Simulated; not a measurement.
**TePt (R-3m): cell relaxations under several functionals, by script**

Aim: cell relaxations under several functionals, for TePt (R-3m), run from a script.

The COD entry's cell or inner coordinates are ideal or old and differ from later refinements, so a difference from it is no clean test against experiment.

Program: an electronic-structure code, driven from Python. The levels of theory stand in the script. These are calculated values, not measurements.

**1. The structure**

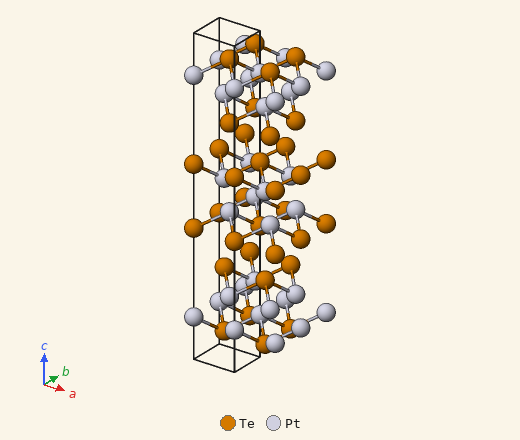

The starting structure, viewed slightly off an axis; tellurium orange, platinum light grey. 2×2×1 cells are drawn. The cell is the conventional one. Atoms on cell faces are repeated.

The script holds or builds the structure itself.

**2. The code**

Input file tept.py:

```python
# -*- coding: utf-8 -*-
"""How the lattice of TePt depends on the functional."""

import warnings

import dft as az
import numpy as np

def edges_and_angles(cell):
    cell = np.asarray(cell)
    a, b, c = np.linalg.norm(cell, axis=1)
    cosines = cell[1] @ cell[2] / (b * c), cell[0] @ cell[2] / (a * c), cell[0] @ cell[1] / (a * b)
    return (a, b, c, *np.degrees(np.arccos(cosines)))

warnings.simplefilter("ignore", az.DeckWarning)

lattice = az.Lattice.of(
    (1.981566, 1.144058, 6.661033),
    (-1.981566, 1.144058, 6.661033),
    (0.0, -2.288115, 6.661033),
)
sites = [
    ("Te", (0.598, 0.598, 0.598)),
    ("Te", (0.402, 0.402, 0.402)),
    ("Pt", (0.870333, 0.870333, 0.870333)),
    ("Pt", (0.129667, 0.129667, 0.129667)),
]
system = az.Crystal(lattice=lattice)
for symbol, position in sites:
    system = system.atom(symbol, position)

job = (
    system.calculation()
    .kpoints(density=4.5)
    .occupations("methfessel_paxton", width=0.1)
    .relax(cell=True, force_tolerance=0.005)
)

levels = [("pbesol", "d3bj"), ("blyp", "d3bj"), ("pbesol", "none")]
print("level            a       b       c    alpha   beta  gamma  V/atom  steps")
for name, dispersion in levels:
    seen = []
    run = job.functional(name, dispersion=dispersion).session().plan()
    result = run.execute(on_event=lambda e: seen.append(e) if e["event"] == "relax_step" else None)
    cell = result.lattice.cell_ang
    label = name if dispersion == "none" else f"{name}+{dispersion}"
    print("{:13s} {:7.4f} {:7.4f} {:7.4f} {:6.2f} {:6.2f} {:6.2f}".format(label, *edges_and_angles(cell)), f"{abs(np.linalg.det(cell)) / len(result.lattice.sites):7.3f} {len(seen):5d}")
```

**3. The input behind the calls**

The package turns the script's settings into the engine's input (first run):

```yaml
crystal:
  lattice:
    - [1.981566, 1.144058, 6.661033]
    - [-1.981566, 1.144058, 6.661033]
    - [0.0, -2.288115, 6.661033]
  atoms:
    - { symbol: Te, position: [0.598, 0.598, 0.598] }
    - { symbol: Te, position: [0.402, 0.402, 0.402] }
    - { symbol: Pt, position: [0.870333, 0.870333, 0.870333] }
    - { symbol: Pt, position: [0.129667, 0.129667, 0.129667] }
kpoints:
  mp_grid:
    kspacing: 0.2222222222222222
hamiltonian:
  xc: pbesol
  dispersion: d3bj
scf:
  occupations:
    method: methfessel_paxton
    width: 0.1
relax:
  f_tol: 0.005
  cell: {}
```

**4. Running it**

Started as:

```sh
python tept.py
```

Log:

```text
level            a       b       c    alpha   beta  gamma  V/atom  steps
pbesol+d3bj    6.7831  6.7831  6.7831  33.60  33.60  33.60  21.285     8
blyp+d3bj      6.9751  6.9751  6.9751  33.08  33.08  33.08  22.493     7
pbesol         7.0163  7.0163  7.0163  32.79  32.79  32.79  22.533     7
```

Wall time 5.1 min (1 thread of Arm Neoverse V1, shared host); peak memory 0.6 GiB.

**5. Inputs of later runs**

The engine's inputs for the other runs:

Run 2, against run 1:

```diff
@@ -15 +15 @@
-  xc: pbesol
+  xc: blyp
```

Run 3, against run 1:

```diff
@@ -16 +16 @@
-  dispersion: d3bj
+  dispersion: none
```

Lines on the test bed's own set-up are left out of the output.

A comment line of the script is reworded here; the code is as run.

**6. The engine's runs**

The 3 runs, in the order started:

```tsv
run	functional	dispersion	energy (eV/atom)	final volume (Å³/atom)	SCF cycles in all	CPU time (s)
1	pbesol	d3bj	-9643.5742	21.28	44	110
2	blyp	d3bj	-9774.7489	22.49	41	100
3	pbesol	none	-9643.0040	22.53	36	94
```

Energies are free energies F = E - TS of the smeared occupations. Totals under unlike functionals or potentials can't be compared directly.

**7. Path of the relaxation of run 1**

Relaxation path:

```csv
step,E - E(step 1) (eV/cell),largest force component (eV/Å),pressure (GPa),volume (Å³)
1,0.0000,0.1488,-4.33,90.60
2,-0.0099,0.1681,6.05,80.97
3,-0.0808,0.0345,-0.69,86.12
4,-0.0843,0.0362,-0.25,85.37
5,-0.0848,0.0746,0.07,85.23
6,-0.0852,0.0255,0.12,85.11
7,-0.0854,0.0007,-0.01,85.14
8,-0.0838,0.0006,0.00,85.14
```

Step 1 is the start. Step 8 repeats the geometry before it on a plane-wave basis chosen anew for that cell, so its energy need not be comparable with the rows above.

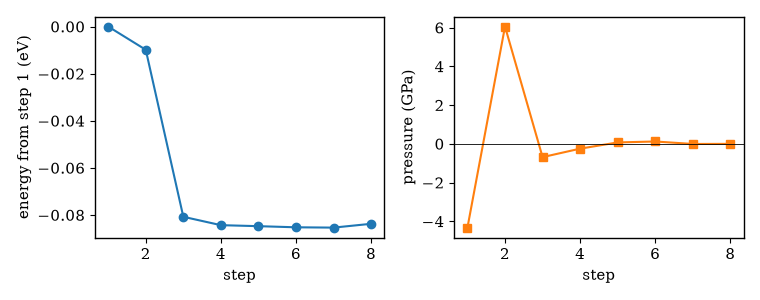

Energy and pressure along the relaxation.

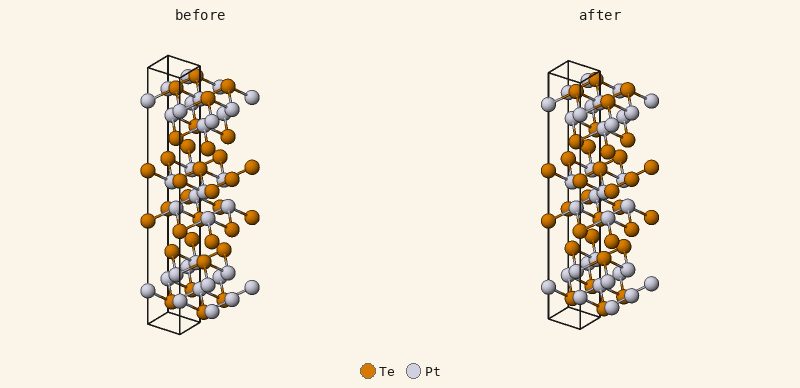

Before and after, at one scale.

Lengths and angles in the start's conventional setting:

|  | before | after | change |
| --- | --- | --- | --- |
| a (Å) | 3.963 | 3.921 | -1.1 % |
| b (Å) | 3.963 | 3.921 | -1.1 % |
| c (Å) | 19.983 | 19.183 | -4.0 % |
| volume (Å³/atom) | 22.65 | 21.28 | -6.0 % |
| shortest distance (Å) | 2.593 | 2.579 | -0.5 % |
| space group (0.01 Å) | R-3m | R-3m | same |

The run keeps the 12 symmetry operations of the start, so it could not have lowered the symmetry.

**8. How the relaxation of run 3 went**

The steps of the relaxation:

```
step  energy from step 1 (eV/cell)  largest force component (eV/Å)  pressure (GPa)  volume (Å³)
   1                        0.0000                          0.1579           -0.36        90.60
   2                        0.0016                          0.1852            0.96        89.51
   3                       -0.0009                          0.1055           -0.62        90.35
   4                       -0.0021                          0.0200           -0.01        90.24
   5                       -0.0022                          0.0187            0.01        90.24
   6                       -0.0023                          0.0013           -0.01        90.13
   7                       -0.0022                          0.0013           -0.01        90.13
```

Step 1 is the start. Step 7 repeats the geometry before it on a plane-wave basis chosen anew for that cell, so its energy need not be comparable with the rows above. Step 2 was tried and not accepted.

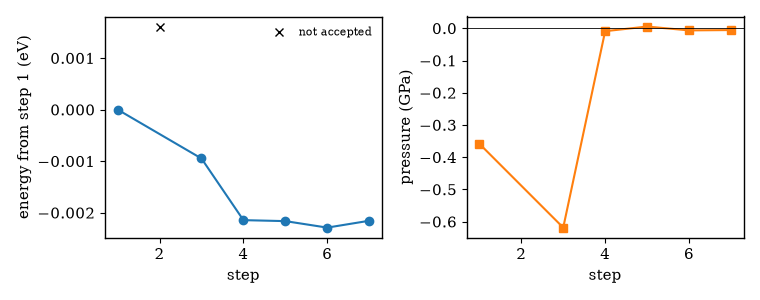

Energy and pressure along the relaxation.

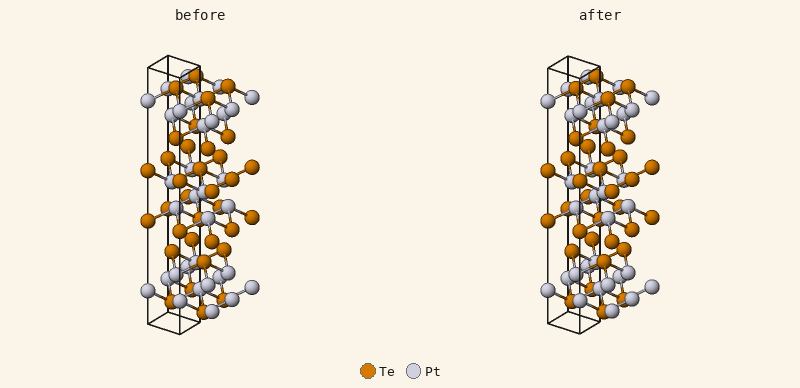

The structure before (left) and after (right) the relaxation, drawn at the same scale.

Lengths and angles in the start's conventional setting:

|  | before | after | change |
| --- | --- | --- | --- |
| a (Å) | 3.963 | 3.961 | -0.1 % |
| b (Å) | 3.963 | 3.961 | -0.1 % |
| c (Å) | 19.983 | 19.900 | -0.4 % |
| volume (Å³/atom) | 22.65 | 22.53 | -0.5 % |
| shortest distance (Å) | 2.593 | 2.596 | +0.1 % |
| space group (0.01 Å) | R-3m | R-3m | same |

The run keeps the 12 symmetry operations of the start, so it could not have lowered the symmetry.

**9. What came out**

| quantity | value |
| --- | --- |
| runs compared | 3 |
| relaxed volume | 21.28 (pbesol d3bj) to 22.53 Å³/atom (pbesol) |

From smallest to largest: PBEsol+D3BJ (21.28 Å³ an atom, -6.0 % against the start), BLYP+D3BJ (22.49 Å³ an atom, -0.7 % against the start) and PBEsol (22.53 Å³ an atom, -0.5 % against the start). The spread is 5.9 % in volume. In run 1, over 6 moves the cell shrank by 6.0 % in volume, and the space group stayed R-3m. In run 3, over 4 moves the cell shrank by 0.5 % in volume, and the space group stayed R-3m. Reading the output:
- The run is spin-unpolarised.
- BLYP and dispersion corrections can be off by several per cent in the lattices of metals, and by several GPa in the pressure at a fixed cell.
- The mesh is modest for a metal, so energies can be off by several to tens of meV an atom and pressures by half a GPa or more; differences at equal mesh fare better.
- Edges and angles that the script prints are those of the cell as typed, here a primitive one.
- Of the deposited cell: the entry's cell lengths or inner coordinates differ somewhat from later room-temperature determinations.
- Spin-orbit coupling, which matters for elements this heavy, is left out.
